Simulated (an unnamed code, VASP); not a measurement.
## TaTeS: VASP beside the unnamed code

Aim: how closely do two programs agree when they are given the same cell, functional and k mesh? The cell is invented: As first built, before any earlier steps moved the atoms (in the runner's words): it takes the TaSeS structure with some of its atoms replaced by other elements, volume scaled by an estimate. It may not be a known or stable phase. The cell is taken from a series of VASP runs on this material, whose earlier steps may have relaxed, scaled or displaced it; both programs get it as it stands. Other levels of theory on this material are compared in a session of their own. Valence electrons are named where the data sets of a main pair hold unlike numbers.

Main program and level: unnamed code; plane waves, with VASP 6.6.1 beside it; band structure at BLYP.

**1. The structure**

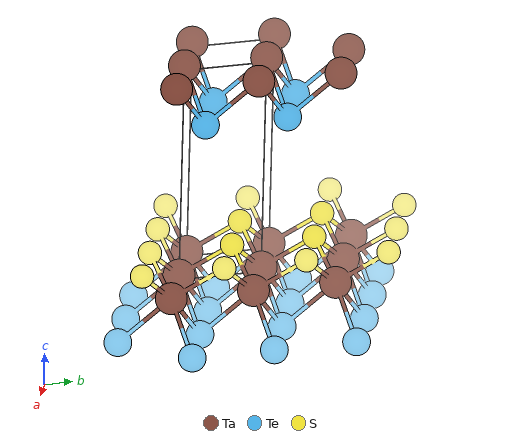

The cell as given, slightly off an axis (tantalum brown, tellurium blue, sulfur yellow). 2×2×1 cells are drawn. Some periodic images of atoms are drawn too.

**2. The unnamed code: band structure, BLYP**

The unnamed code runs on its default PAW (the set named soft_2) files.

A single point gives forces, pressure and levels at one fixed geometry, so differences don't come from the geometry; what else differs is listed under the comparison.

Input file input.yaml:

```yaml
crystal:
  lattice:
    - [3.6553896735, 0.0, 0.0]
    - [-1.8276948367, 3.165659765, 0.0]
    - [0.0, 0.0, 8.741895716]
  atoms:
    - { symbol: Ta, position: [0.0, 0.0, 0.0218637204] }
    - { symbol: Te, position: [0.66666667, 0.33333333, 0.8002057846] }
    - { symbol: S, position: [0.33333333, 0.66666667, 0.1779304949] }
hamiltonian:
  xc: blyp
  pseudopotentials: { kind: paw }
kpoints:
  mp_grid: { grid: [8, 8, 3] }
  band_path:
    path:
      - [0.0, 0.0, 0.0]
      - [0.13333, 0.0, 0.0]
      - [0.3, 0.0, 0.0]
      - [0.46667, 0.0, 0.0]
      - [0.46667, 0.06667, 0.0]
      - [0.41111, 0.17778, 0.0]
      - [0.35556, 0.28889, 0.0]
      - [0.28889, 0.28889, 0.0]
      - [0.17778, 0.17778, 0.0]
      - [0.06667, 0.06667, 0.0]
      - [0.0, 0.0, 0.03333]
      - [0.0, 0.0, 0.2]
      - [0.0, 0.0, 0.36667]
      - [0.0, 0.0, 0.5]
      - [0.16667, 0.0, 0.5]
      - [0.3, 0.0, 0.5]
      - [0.46667, 0.0, 0.5]
      - [0.46667, 0.06667, 0.5]
      - [0.41111, 0.17778, 0.5]
      - [0.35556, 0.28889, 0.5]
      - [0.28889, 0.28889, 0.5]
      - [0.17778, 0.17778, 0.5]
      - [0.06667, 0.06667, 0.5]
      - [0.5, 0.0, 0.46667]
      - [0.5, 0.0, 0.3]
      - [0.5, 0.0, 0.13333]
      - [0.33333, 0.33333, 0.0]
      - [0.33333, 0.33333, 0.16667]
      - [0.33333, 0.33333, 0.33333]
      - [0.33333, 0.33333, 0.5]
    npoints: 1
scf:
  occupations: { method: fermi_dirac, width: 0.05 }
  n_extra_bands: 7
output:
  forces: true
  stress: true
  eigenvalues: true
  write_density: true
  write_potential: true
  elf: true
  volumetric_format: npy
```

Run with:

```sh
> dft run input.yaml --threads 2 --pin off --max-ram 4608MiB --backend cpu --events-out ev --progress --plain --runs-dir out
```

Numbers of over 12 decimals in the logs are rounded to 6 here.

Log:

```text
scf.n_extra_bands = 7 over 18 filled bands (N_el = 35.0): the run solves 25 bands
Engine: dft, aarch64-unknown-linux-gnu
Pseudopotentials: kind: paw
Pseudopotential: Ta, paw, valence charge 13, recommended cutoff 420 eV (normal), Ta.paw
Pseudopotential: Te, paw, valence charge 16, recommended cutoff 420 eV (normal), Te.paw
Pseudopotential: S, paw, valence charge 6, recommended cutoff 420 eV (normal), S.paw
Functional definition: BLYP
  parameter beta = 0.0042
  parameter a = 0.04918
  parameter b = 0.132
  parameter c = 0.2533
  parameter d = 0.349
  exchange = b88_x(beta = beta)
  correlation = lyp_c(a = a, b = b, c = c, d = d)
Crystal: 3 atoms, lattice volume = 101.159 Å³
Basis set: ecut = 420 eV, 1949 PW (Γ), exchange–correlation on 50×50×120 points (8 copies of the dense FFT grid, shifted against one another)
Bands: 25, of which v1, the nominal top of the filled ones, is band 18 counted from 1 (17 counted from 0)
Symmetry: 6 space group operations
Space group: P3m1 (ITA 156), of the structure as read, at distance tolerance 4.7e-5 Å
k-points: 25 of 192 (time reversal used)
Non-local potential: Ta, projectors of the file, l = 0: 3, l = 1: 2, l = 2: 2, l = 3: 1
Non-local potential: Te, projectors of the file, l = 0: 2, l = 1: 2, l = 2: 2, l = 3: 2
Non-local potential: S, projectors of the file, l = 0: 2, l = 1: 2, l = 2: 2
PAW form: soft (Blöchl's): semilocal exchange-correlation on the pseudo side does not see the compensation charge
PAW frozen core: Ta, regenerated for the run's functional, and the local potential with it (the file was generated under x = pbe(κ = 0.804, μ = 0.219515), c = pbe(β = 0.066725))
PAW frozen core: Te, regenerated for the run's functional, and the local potential with it (the file was generated under x = pbe(κ = 0.804, μ = 0.219515), c = pbe(β = 0.066725))
PAW frozen core: S, regenerated for the run's functional, and the local potential with it (the file was generated under x = pbe(κ = 0.804, μ = 0.219515), c = pbe(β = 0.066725))
PAW one-centre angular grid: Ta, 590 points (default); XC on 64 Gauss nodes
PAW one-centre angular grid: Te, 590 points (default); XC on 64 Gauss nodes
PAW one-centre angular grid: S, 110 points (default); XC on 64 Gauss nodes
Initial density: superposition of atomic densities (neutral atoms: chi_scale 0, normalization atom), corrected by the library's trained network
Initial wavefunctions: pseudopotential atomic-orbital guess
Functional: x = b88, c = lyp
SCF iter   1: F=—  HF=-17861.932808 eV  |F-HF|=—  |Δ(HF+E_count)|=         —  Δρ=6.66e-3  dr2=1.21e-1  ethr=1.77e-3  ⟨swp⟩=6.2  Hψ=3171  notcnv=0
preconditioner: auto → LDOS  [metal: Δε(μ)=0.098 eV  Ē_g=8.964 eV  σ=0.050 eV  W_gap=0.41  n_scr=24 (ndim 8)  ℏωp=15.2 eV  f_vac=0.275  D(μ)=3.95/eV (n_scr^D=36)  β→1.0]
SCF iter   2: F=—  HF=-17861.908878 eV  |F-HF|=—  |Δ(HF+E_count)|=   2.39e-2  Δρ=2.28e-3  dr2=1.14e-2  ethr=3.46e-4  ⟨swp⟩=2.2  Hψ=1144  notcnv=0  defer=32
SCF iter   3: F=—  HF=-17861.908423 eV  |F-HF|=—  |Δ(HF+E_count)|=   4.55e-4  Δρ=1.01e-3  dr2=2.80e-3  ethr=3.26e-5  ⟨swp⟩=2.0  Hψ=960  notcnv=0  defer=32
SCF iter   4: F=—  HF=-17861.908042 eV  |F-HF|=—  |Δ(HF+E_count)|=   3.81e-4  Δρ=3.59e-4  dr2=2.92e-4  ethr=8.00e-6  ⟨swp⟩=2.0  Hψ=1073  notcnv=0  defer=32
SCF iter   5: F=—  HF=-17861.907986 eV  |F-HF|=—  |Δ(HF+E_count)|=   5.58e-5  Δρ=1.60e-4  dr2=3.12e-5  ethr=8.34e-7  ⟨swp⟩=2.0  Hψ=1007  notcnv=0  defer=32
SCF iter   6: F=—  HF=-17861.907993 eV  |F-HF|=—  |Δ(HF+E_count)|=   7.18e-6  Δρ=5.64e-5  dr2=5.45e-6  ethr=8.90e-8  ⟨swp⟩=2.0  Hψ=1009  notcnv=0  defer=32
SCF iter   7: F=—  HF=-17861.907993 eV  |F-HF|=—  |Δ(HF+E_count)|=   1.93e-7  Δρ=1.94e-5  dr2=5.06e-7  ethr=1.56e-8  ⟨swp⟩=2.2  Hψ=979  notcnv=0  defer=32
SCF iter   8: F=-17861.907993 eV  HF=-17861.907993 eV  |F-HF|=3.40e-8  |Δ(HF+E_count)|=   3.71e-8  Δρ=5.23e-6  dr2=5.66e-8  ethr=2.86e-10  ⟨swp⟩=16.0  Hψ=5016  notcnv=0
SCF 1 converged in 8 iterations: F = -17861.907993 eV  dr2 = 5.66e-8
  greatest PAW one-centre occupation: 1.000 electrons in one spin orbital (limit 2), on the Ta atom at site 0 (counted from 0), in its partial waves of l = 0
NSCF: frozen V_eff on 30 k-points
WARN: The input density's exchange-correlation potential varies sharply where the density is thin. Do not read a vacuum level from v_tot or v_xc, or from such a field of the output density. On a cell that repeats whose density bears no net charge and no dipole along the vacuum's axis use v_es (v_loc + v_h of the components); under efield.dipole_correction with no amplitude use v_es + v_field, which holds any external [...]
SCF converged after 8 iterations
Free energy (F): -17861.907993 eV
Harris-Foulkes:  -17861.907993 eV  (|F-HF|=3.40e-8)
Internal energy: -17861.878177 eV  (E = F + TS)
E sigma→0 (E₀):  -17861.893085 eV
Entropy (-TS):   -0.029816 eV (-9.939 meV/atom)
Fermi energy:    6.790259 eV
--- Per-component energies (eV) ---
  E_band       = -572.932004
  E_kinetic    = 652.551099
  E_local      = -4825.313706  (includes V_loc(G=0)·N_el)
  E_nonlocal   = -269.656179
  E_hartree    = 2375.071060
  E_xc         = -432.866058
  E_vxc        = -385.520592  (∫ρ·V_xc dr)
  E_paw        = -13711.015059  (= ΣΔE_a)
  E_vpaw       = -495.141610  (= ΣTr[D̂ρ^β])
  E_aug_tail   = -0.000039  (compensation charges beyond the density's cutoff)
  E_ewald      = -1650.874168
  E_core_change = 0.224873  (= ΣΔE_core)
  E_smearing   = -0.029816  (= −TS)
  E_closure    = 0.000000  (closes the sum)
  Σ components = -17861.907993   (vs F -17861.907993, Δ=0.00e0)
--- Forces (eV/Å), atoms counted from 1 ---
  atom   1  Ta     0.00000000    -0.00000000    -0.03203336
  atom   2  Te     0.00000000     0.00000000     0.06599741
  atom   3  S      0.00000000    -0.00000000    -0.03392281
  max |Σ_I F_I| component: 4.12e-5 eV/Å
--- Stress (GPa, compression-positive) ---
       -0.196448      -0.000000       0.000000
       -0.000000      -0.196448       0.000000
        0.000000      -0.000000      -0.205045
  P = ⅓ Tr σ = -0.1993 GPa (-1.993 kbar)
--- Band table (eV; the first three rows and the last of 25) ---
  k-point 0: bands = [... 14 lower, 4.3123, 6.7618, 6.7618, 6.9866, 6.9866, 7.3214, 10.0227, 10.4467, ... 3 higher]
  k-point 1: bands = [... 14 lower, 4.1836, 6.7617, 6.7617, 6.9855, 6.9855, 7.4055, 10.4508, 10.4508, ... 3 higher]
  k-point 2: bands = [... 14 lower, 4.6046, 5.4203, 6.0819, 6.8817, 7.6710, 7.8049, 9.7623, 10.3046, ... 3 higher]
  k-point 24: bands = [... 14 lower, 3.3667, 3.6096, 4.0191, 7.3157, 7.9702, 8.1256, 9.7816, 10.6969, ... 3 higher]
```

It took 11 s on 2 threads of Arm Neoverse N1, shared host; peak memory 0.37 GiB; 20 s of CPU time.

**3. VASP: band structure, BLYP**

The same cell, functional (in two slightly different forms), mesh and smearing now go to VASP, with its own data sets.

Lines of VASP's logs that name or quote its potential files are left out.

Input file INCAR:

```
SYSTEM = TaTeS
PREC = Accurate
ENCUT = 400
EDIFF = 1E-06
NELM = 100
ISMEAR = -1
SIGMA = 0.05
LREAL = .FALSE.
ALGO = Normal
GGA = B5
ALDAX = 1
AGGAX = 1
AGGAC = 1
ALDAC = 0
NBANDS = 24
LORBIT = 11
LWAVE = .FALSE.
LCHARG = .FALSE.
```

Input file POSCAR:

```
TaTeS
1.0
    3.6553896735      0.0000000000      0.0000000000
   -1.8276948367      3.1656597650      0.0000000000
    0.0000000000      0.0000000000      8.7418957160
Ta Te S
1 1 1
Direct
    0.0000000000      0.0000000000      0.0218637204
    0.6666666700      0.3333333300      0.8002057846
    0.3333333300      0.6666666700      0.1779304949
```

Input file KPOINTS:

```
Automatic mesh
0
Gamma
8 8 3
0 0 0
```

Input file KPOINTS_OPT:

```
Line mode
16
Line-mode
Reciprocal
  0.00000000   0.00000000   0.00000000 GAMMA
  0.50000000   0.00000000   0.00000000 M

  0.50000000   0.00000000   0.00000000 M
  0.33333333   0.33333333   0.00000000 K

  0.33333333   0.33333333   0.00000000 K
  0.00000000   0.00000000   0.00000000 GAMMA

  0.00000000   0.00000000   0.00000000 GAMMA
  0.00000000   0.00000000   0.50000000 A

  0.00000000   0.00000000   0.50000000 A
  0.50000000   0.00000000   0.50000000 L

  0.50000000   0.00000000   0.50000000 L
  0.33333333   0.33333333   0.50000000 H

  0.33333333   0.33333333   0.50000000 H
  0.00000000   0.00000000   0.50000000 A

  0.50000000   0.00000000   0.50000000 L
  0.50000000   0.00000000   0.00000000 M

  0.33333333   0.33333333   0.00000000 K
  0.33333333   0.33333333   0.50000000 H
```

Potentials, in the order of the species: Ta_pv, Te and S (PBE family, release 64).

Run with:

```sh
> mpirun -np 1 vasp_std
```

Log:

```text
[banner, memory and clock lines left out]
running    1 mpi-ranks, on    1 nodes
 distrk:  each k-point on    1 cores,    1 groups
 distr:  one band on    1 cores,    1 groups

 POSCAR found type information on POSCAR TaTeS
 POSCAR found :  3 types and       3 ions
|                                                                             |
|               ----> ADVICE to this user running VASP <----                  |
|                                                                             |
|     You enforced a specific xc type in the INCAR file but a different       |
|     [... a line on the potential file left out ...]
|     I HOPE YOU KNOW WHAT YOU ARE DOING!                                     |
|                                                                             |

 LDA part: xc-table for (Slater(with rela. corr.)+VWN5), standard interpolation
 POSCAR, INCAR and KPOINTS ok, starting setup
 FFT: planning ... GRIDC
 FFT: planning ... GRID_SOFT
 FFT: planning ... GRID
 WAVECAR not read
 entering main loop
       N       E                     dE             d eps       ncg     rms          rms(c)
DAV:   1     0.115169645886E+03    0.11517E+03   -0.87821E+03  1264   0.653E+02
DAV:   2    -0.133559775819E+02   -0.12853E+03   -0.12398E+03  1488   0.185E+02
DAV:   3    -0.199598477074E+02   -0.66039E+01   -0.65472E+01  1552   0.394E+01
DAV:   4    -0.200917202298E+02   -0.13187E+00   -0.13184E+00  1680   0.588E+00
DAV:   5    -0.200928644977E+02   -0.11443E-02   -0.11442E-02  1640   0.510E-01    0.140E+01
DAV:   6    -0.186943330416E+02    0.13985E+01   -0.63843E+00  1384   0.113E+01    0.758E+00
DAV:   7    -0.185536529867E+02    0.14068E+00   -0.15690E+00  1376   0.442E+00    0.422E+00
DAV:   8    -0.185181367377E+02    0.35516E-01   -0.21331E-01  1504   0.216E+00    0.888E-01
DAV:   9    -0.185166104734E+02    0.15263E-02   -0.12776E-02  1472   0.600E-01    0.317E-01
DAV:  10    -0.185165345024E+02    0.75971E-04   -0.17150E-03  1520   0.209E-01    0.993E-02
DAV:  11    -0.185165491732E+02   -0.14671E-04   -0.29190E-04  1408   0.737E-02    0.517E-02
DAV:  12    -0.185165545280E+02   -0.53549E-05   -0.30417E-05  1408   0.289E-02    0.246E-02
DAV:  13    -0.185165555237E+02   -0.99566E-06   -0.32736E-05  1280   0.293E-02    0.139E-02
DAV:  14    -0.185165547085E+02    0.81525E-06   -0.46099E-06  1456   0.979E-03
   1 F= -.18516555E+02 E0= -.18501620E+02  d E =-.298697E-01
 Start KPOINTS_OPT (optional k-point list driver)
k-point batch [1-25\144]
       N       E                     dE             ncg
DAV:   1    -0.250866216882E+04   -0.13736E+05     1296
DAV:   2    -0.555453695308E+04   -0.30459E+04     1464
DAV:   3    -0.570719959819E+04   -0.15266E+03     1552
DAV:   4    -0.571027945728E+04   -0.30799E+01     1712
DAV:   5    -0.571030986119E+04   -0.30404E-01     1648
DAV:   6    -0.571031070844E+04   -0.84724E-03     1776
DAV:   7    -0.571031071245E+04   -0.40088E-05     1584
DAV:   8    -0.571031071253E+04   -0.79271E-07     1040
[...]
k-point batch [126-144\144]
       N       E                     dE             ncg
DAV:   1     0.174680921815E+04   -0.15618E+05     1000
DAV:   2    -0.460135031766E+03   -0.22069E+04     1088
DAV:   3    -0.567203676959E+03   -0.10707E+03     1208
DAV:   4    -0.569338290335E+03   -0.21346E+01     1296
DAV:   5    -0.569357706940E+03   -0.19417E-01     1312
DAV:   6    -0.569358035229E+03   -0.32829E-03     1320
DAV:   7    -0.569358040385E+03   -0.51559E-05     1232
DAV:   8    -0.569358040455E+03   -0.69910E-07      816
```

(Continued in part 2 of 2.)

[Lines on the potential files, build, host, timing and source positions are cut from VASP's logs without a mark.]

[Logs are printed without paths, hosts, clocks, repeated set-up lines and the standing remarks that a program may print on its own settings, such as how far it seeks lower states.]

[Hosts, paths, dates, database ids (printed as entryN), source tags and the programs' standing remarks are cut or masked in the printed files.]
